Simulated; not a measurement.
# TiTe2: energy and stress against strain, part 2 of 2

The task, for TiTe2: strain the cell along the Voigt pattern (0, 0, 1, 0, 0, 0).

DFT PBE, scalar-relativistic, plane waves, PAW.

**7. Point ε = 0.0375**

input.yaml reads:

```yaml
crystal:
  lattice:
    - [3.7770008876, 0.0, 0.0]
    - [-1.8885004438, 3.2709787188, 0.0]
    - [0.0, 0.0, 6.741675]
  atoms:
    - { symbol: Ti, position: [0.0, 0.0, 0.0] }
    - { symbol: Te, position: [0.6666666667, 0.3333333333, 0.2628] }
    - { symbol: Te, position: [0.3333333333, 0.6666666667, 0.7372] }
basis:
  ecutwfc: 420
kpoints:
  mp_grid: { grid: [12, 12, 8] }
hamiltonian:
  xc: pbe
scf:
  occupations: { method: gaussian, width: 0.15 }
output:
  forces: true
  stress: true
  eigenvalues: true
  write_density: true
  write_potential: true
  elf: true
  volumetric_format: npy
```

Command:

```
$ dft run input.yaml --threads 1 --pin off --max-ram 2560MiB --backend cpu --events-out ev --progress --plain --runs-dir out
```

Output (excerpt; [...] marks lines left out):

```text
[...]
SCF converged after 6 iterations
Free energy (F): -16461.672943 eV
[...]
E sigma→0 (E₀):  -16461.665633 eV
Entropy (-TS):   -0.014619 eV (-4.873 meV/atom)
Fermi energy:    9.732691 eV
[...]
--- Forces (eV/Å), atoms counted from 1 ---
  atom   1  Ti     0.00000000    -0.00000000     0.00000000
  atom   2  Te    -0.00000000     0.00000000    -0.42017234
  atom   3  Te     0.00000000    -0.00000000     0.42017234
[...]
--- Stress (GPa, compression-positive) ---
       -1.117702       0.000000       0.000000
        0.000000      -1.117702       0.000000
        0.000000       0.000000      -2.115095
  P = ⅓ Tr σ = -1.4502 GPa (-14.502 kbar)
--- Band table (eV; the first three rows and the last of 131) ---
  k-point 0: bands = ["-47.7986", "-26.7531", "-26.7531", "-26.7503", "-26.7503", "-26.7251", "-26.7251", "-26.7242", "-26.7242", "-26.7134", "-26.7115", "-24.0422", "-24.0422", "-24.0037", "-2.4896", "-1.2193", "4.6739", "8.2645", "8.2645", "9.9481", "9.9948", "10.1570", "10.1570", [...]
[...]
```

It took 20 s on 1 thread of Arm Neoverse V1, shared host; peak memory 0.49 GiB.

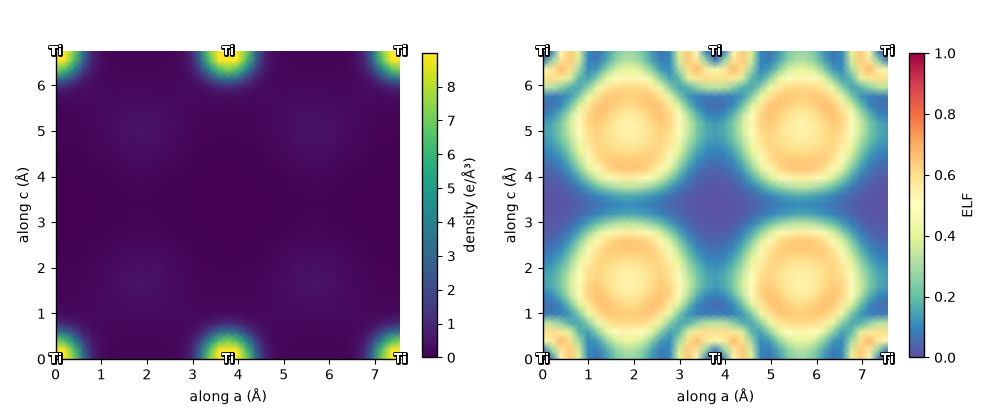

Density (left) and ELF (right) in a lattice plane of the grid's cell (edges 3.78 and 6.74 Å, at 0.000 of the third edge), which holds Ti. Only atoms in the plane are labelled; the density scale stops at 8.99 e/Å³. Both are smooth fields of the valence electrons: close to the nuclei they are not physical.

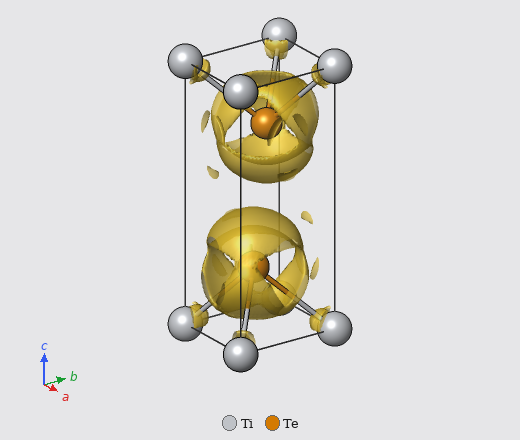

Surface of ELF = 0.64, drawn in one cell.

Outside the cores ELF peaks at 0.74 beside Te, off the lines to its neighbours, 1.4 Å from Te; 0.70 on the Te–Ti line, 1.3 Å from Te.

**8. Point ε = 0.1500**

Changes to input.yaml since step 7:

```diff
@@ -4,3 +4,3 @@
     - [-1.8885004438, 3.2709787188, 0.0]
-    - [0.0, 0.0, 6.741675]
+    - [0.0, 0.0, 7.4727]
   atoms:
@@ -21,5 +21 @@
   eigenvalues: true
-  write_density: true
-  write_potential: true
-  elf: true
-  volumetric_format: npy
```

Command:

```
$ dft run input.yaml --threads 1 --pin off --max-ram 2560MiB --backend cpu --events-out ev --progress --plain --runs-dir out
```

Output (excerpt; [...] marks lines left out):

```text
[...]
SCF converged after 6 iterations
Free energy (F): -16461.301484 eV
[...]
E sigma→0 (E₀):  -16461.290612 eV
Entropy (-TS):   -0.021743 eV (-7.248 meV/atom)
Fermi energy:    8.376220 eV
[...]
--- Forces (eV/Å), atoms counted from 1 ---
  atom   1  Ti     0.00000000    -0.00000000     0.00000000
  atom   2  Te    -0.00000000     0.00000000    -1.55762667
  atom   3  Te     0.00000000    -0.00000000     1.55762667
[...]
--- Stress (GPa, compression-positive) ---
       -4.377956       0.000000      -0.000000
        0.000000      -4.377956      -0.000000
       -0.000000      -0.000000     -10.590163
  P = ⅓ Tr σ = -6.4487 GPa (-64.487 kbar)
--- Band table (eV; the first three rows and the last of 131) ---
  k-point 0: bands = ["-49.3241", "-28.1107", "-28.1107", "-28.1098", "-28.1098", "-28.0749", "-28.0749", "-28.0749", "-28.0749", "-28.0628", "-28.0617", "-25.5546", "-25.5546", "-25.4921", "-3.4502", "-2.6888", "3.6836", "7.4273", "7.4273", "7.6586", "8.4111", "8.8533", "8.8533", [...]
[...]
```

It took 16 s on 1 thread of Arm Neoverse V1, shared host; peak memory 0.52 GiB.

**9. ε = -0.1125**

Changes to input.yaml since step 8:

```diff
@@ -4,3 +4,3 @@
     - [-1.8885004438, 3.2709787188, 0.0]
-    - [0.0, 0.0, 7.4727]
+    - [0.0, 0.0, 5.766975]
   atoms:
```

Command:

```
$ dft run input.yaml --threads 1 --pin off --max-ram 2560MiB --backend cpu --events-out ev --progress --plain --runs-dir out
```

Output (excerpt; [...] marks lines left out):

```text
Warning: RAYON_NUM_THREADS=1 ignored (pool sized by the plan → 1); use --threads N
[...]
[... 4 set-up lines as earlier in the session ...]
[...]
Crystal: 3 atoms, lattice volume = 71.248 Å³
Basis set: ecut = 420 eV, 1399 PW (Γ), exchange–correlation on 54×54×80 points (8 copies of the dense FFT grid, shifted against one another)
Bands: 27, of which v1, the nominal top of the filled ones, is band 22 counted from 1 (21 counted from 0)
[... 2 set-up lines as earlier in the session ...]
k-points: 131 of 1152
[...]
SCF iter   1: F=—  HF=-16461.191941 eV  |F-HF|=—  |Δ(HF+E_count)|=         —  Δρ=2.66e-3  dr2=9.63e-3  ethr=1.77e-3  ⟨swp⟩=5.4  Hψ=15280  notcnv=0
[...]
SCF iter   7: F=-16461.191271 eV  HF=-16461.191271 eV  |F-HF|=3.42e-9  |Δ(HF+E_count)|=   4.85e-8  Δρ=2.76e-6  dr2=7.86e-9  ethr=2.27e-10  ⟨swp⟩=6.0  Hψ=13911  notcnv=0
[...]
SCF converged after 7 iterations
Free energy (F): -16461.191271 eV
[...]
E sigma→0 (E₀):  -16461.184024 eV
Entropy (-TS):   -0.014495 eV (-4.832 meV/atom)
Fermi energy:    12.329226 eV
[...]
--- Forces (eV/Å), atoms counted from 1 ---
  atom   1  Ti     0.00000000    -0.00000000     0.00000000
  atom   2  Te     0.00000000     0.00000000     1.46201093
  atom   3  Te    -0.00000000    -0.00000000    -1.46201093
[...]
--- Stress (GPa, compression-positive) ---
        8.861605       0.000000       0.000000
        0.000000       8.861605      -0.000000
        0.000000       0.000000      17.315440
  P = ⅓ Tr σ = 11.6796 GPa (116.796 kbar)
--- Band table (eV; the first three rows and the last of 131) ---
[... band rows left out ...]
[...]
```

Run time: 13 s. Hardware: 1 thread of Arm Neoverse V1, shared host; peak memory 0.47 GiB.

**10. ε = 0.0750**

Changes to input.yaml since step 9:

```diff
@@ -4,3 +4,3 @@
     - [-1.8885004438, 3.2709787188, 0.0]
-    - [0.0, 0.0, 5.766975]
+    - [0.0, 0.0, 6.98535]
   atoms:
```

Command:

```
$ dft run input.yaml --threads 1 --pin off --max-ram 2560MiB --backend cpu --events-out ev --progress --plain --runs-dir out
```

Output (excerpt; [...] marks lines left out):

```text
[...]
SCF converged after 6 iterations
Free energy (F): -16461.603144 eV
[...]
E sigma→0 (E₀):  -16461.594945 eV
Entropy (-TS):   -0.016398 eV (-5.466 meV/atom)
Fermi energy:    9.227444 eV
[...]
--- Forces (eV/Å), atoms counted from 1 ---
  atom   1  Ti    -0.00000000     0.00000000     0.00000000
  atom   2  Te    -0.00000000    -0.00000000    -0.83943441
  atom   3  Te    -0.00000000     0.00000000     0.83943441
[...]
--- Stress (GPa, compression-positive) ---
       -2.506665       0.000000      -0.000000
        0.000000      -2.506665      -0.000000
       -0.000000      -0.000000      -5.235112
  P = ⅓ Tr σ = -3.4161 GPa (-34.161 kbar)
--- Band table (eV; the first three rows and the last of 131) ---
  k-point 0: bands = ["-48.3568", "-27.2321", "-27.2321", "-27.2302", "-27.2302", "-27.1992", "-27.1992", "-27.1989", "-27.1989", "-27.1864", "-27.1847", "-24.5935", "-24.5935", "-24.5488", "-2.8249", "-1.7528", "4.3250", "7.9624", "7.9624", "9.1228", "9.4192", "9.6841", "9.6841", [...]
[...]
```

It took 15 s on 1 thread of Arm Neoverse V1, shared host; peak memory 0.5 GiB.

**11. Point ε = -0.0375**

Changes to input.yaml since step 10:

```diff
@@ -4,3 +4,3 @@
     - [-1.8885004438, 3.2709787188, 0.0]
-    - [0.0, 0.0, 6.98535]
+    - [0.0, 0.0, 6.254325]
   atoms:
```

Command:

```
$ dft run input.yaml --threads 1 --pin off --max-ram 2560MiB --backend cpu --events-out ev --progress --plain --runs-dir out
```

Output (excerpt; [...] marks lines left out):

```text
Warning: RAYON_NUM_THREADS=1 ignored (pool sized by the plan → 1); use --threads N
[...]
[... 4 set-up lines as earlier in the session ...]
[...]
Crystal: 3 atoms, lattice volume = 77.269 Å³
Basis set: ecut = 420 eV, 1521 PW (Γ), exchange–correlation on 54×54×90 points (8 copies of the dense FFT grid, shifted against one another)
Bands: 27, of which v1, the nominal top of the filled ones, is band 22 counted from 1 (21 counted from 0)
[... 2 set-up lines as earlier in the session ...]
k-points: 131 of 1152
[...]
SCF iter   1: F=—  HF=-16461.611450 eV  |F-HF|=—  |Δ(HF+E_count)|=         —  Δρ=2.70e-3  dr2=9.60e-3  ethr=1.77e-3  ⟨swp⟩=5.4  Hψ=15266  notcnv=0
[...]
SCF iter   6: F=-16461.610522 eV  HF=-16461.610522 eV  |F-HF|=6.38e-8  |Δ(HF+E_count)|=   6.68e-8  Δρ=6.35e-6  dr2=7.49e-8  ethr=2.27e-10  ⟨swp⟩=6.4  Hψ=14275  notcnv=0
[...]
SCF converged after 6 iterations
Free energy (F): -16461.610522 eV
[...]
E sigma→0 (E₀):  -16461.602406 eV
Entropy (-TS):   -0.016232 eV (-5.411 meV/atom)
Fermi energy:    10.905279 eV
[...]
--- Forces (eV/Å), atoms counted from 1 ---
  atom   1  Ti     0.00000000     0.00000000     0.00000000
  atom   2  Te     0.00000000     0.00000000     0.49655751
  atom   3  Te     0.00000000    -0.00000000    -0.49655751
[...]
--- Stress (GPa, compression-positive) ---
        2.822213      -0.000000      -0.000000
       -0.000000       2.822213      -0.000000
       -0.000000      -0.000000       5.810204
  P = ⅓ Tr σ = 3.8182 GPa (38.182 kbar)
--- Band table (eV; the first three rows and the last of 131) ---
[... band rows left out ...]
[...]
```

Wall time 14 s (1 thread of Arm Neoverse V1, shared host); peak memory 0.49 GiB.

**12. Point ε = 0.1312**

Changes to input.yaml since step 11:

```diff
@@ -4,3 +4,3 @@
     - [-1.8885004438, 3.2709787188, 0.0]
-    - [0.0, 0.0, 6.254325]
+    - [0.0, 0.0, 7.3505376]
   atoms:
```

Command:

```
$ dft run input.yaml --threads 1 --pin off --max-ram 2560MiB --backend cpu --events-out ev --progress --plain --runs-dir out
```

Output (excerpt; [...] marks lines left out):

```text
[...]
SCF converged after 6 iterations
Free energy (F): -16461.395639 eV
[...]
E sigma→0 (E₀):  -16461.385507 eV
Entropy (-TS):   -0.020264 eV (-6.755 meV/atom)
Fermi energy:    8.575626 eV
[...]
--- Forces (eV/Å), atoms counted from 1 ---
  atom   1  Ti     0.00000000    -0.00000000     0.00000000
  atom   2  Te    -0.00000000     0.00000000    -1.39490749
  atom   3  Te     0.00000000    -0.00000000     1.39490749
[...]
--- Stress (GPa, compression-positive) ---
       -4.001994       0.000000      -0.000000
        0.000000      -4.001994      -0.000000
       -0.000000       0.000000      -9.384302
  P = ⅓ Tr σ = -5.7961 GPa (-57.961 kbar)
--- Band table (eV; the first three rows and the last of 131) ---
  k-point 0: bands = ["-49.0968", "-27.9001", "-27.9001", "-27.8990", "-27.8990", "-27.8645", "-27.8645", "-27.8645", "-27.8645", "-27.8521", "-27.8508", "-25.3283", "-25.3283", "-25.2704", "-3.2989", "-2.4690", "3.8377", "7.5545", "7.5545", "8.0028", "8.6493", "9.0498", "9.0498", [...]
[...]
```

Wall time 16 s (1 thread of Arm Neoverse V1, shared host); peak memory 0.51 GiB.

**13. The scan collected**

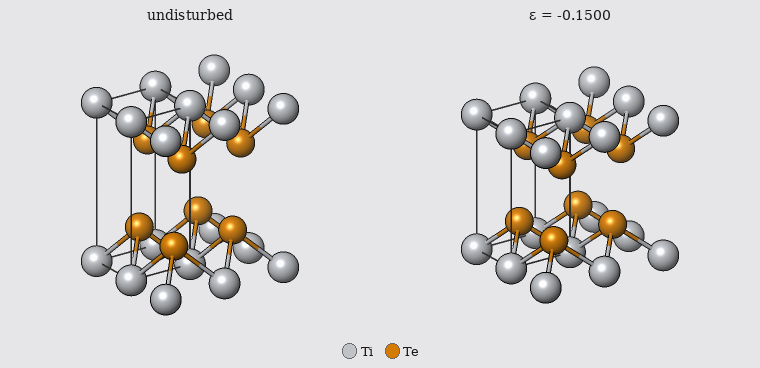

The undisturbed cell and the costliest point of the scan, at one scale, with neighbouring cells.

The scan, with free energies counted from the undisturbed cell:

| ε | ΔE (meV/atom) | stress on the pattern (GPa) | pressure (GPa) |
| --- | --- | --- | --- |
| -0.1500 | 294.3 | -24.97 | 17.1 |
| -0.1125 | 162.5 | -17.32 | 11.7 |
| -0.0750 | 74.7 | -10.95 | 7.3 |
| -0.0375 | 22.8 | -5.81 | 3.8 |
| 0.0000 | 0.0 | -1.57 | 0.9 |
| 0.0375 | 2.0 | 2.12 | -1.5 |
| 0.0750 | 25.3 | 5.24 | -3.4 |
| 0.1125 | 67.1 | 8.09 | -5.1 |
| 0.1312 | 94.4 | 9.38 | -5.8 |
| 0.1500 | 125.8 | 10.59 | -6.4 |

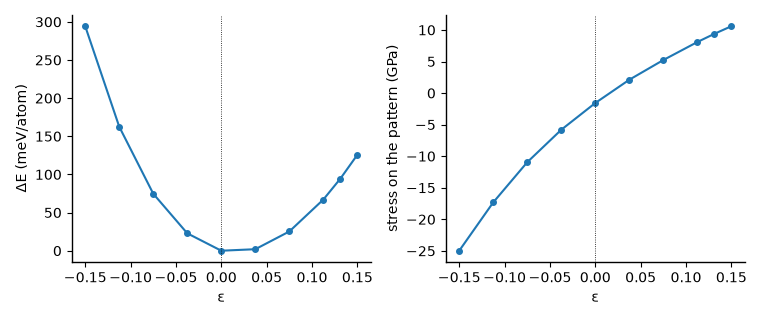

ΔE and stress on the pattern along the scan.

**14. Summary of results**

The summary covers parts 1 to 2.

```
                                  quantity    value
slope of the stress at ε = 0, over ±0.0375  106 GPa
```

In words: From the stress slope, C33 is about 106 GPa with the ions clamped; letting the atoms relax could not make it stiffer. The step is wide, so higher orders mix in. The undisturbed cell stays the lowest of the sampled points. Compression costs more than tension: 294.3 against 125.8 meV/atom at the ends. Spin-orbit coupling is left out for Te. Layers here are held mostly by dispersion, which this level lacks, so their spacing and the stiffness across them are unreliable there.
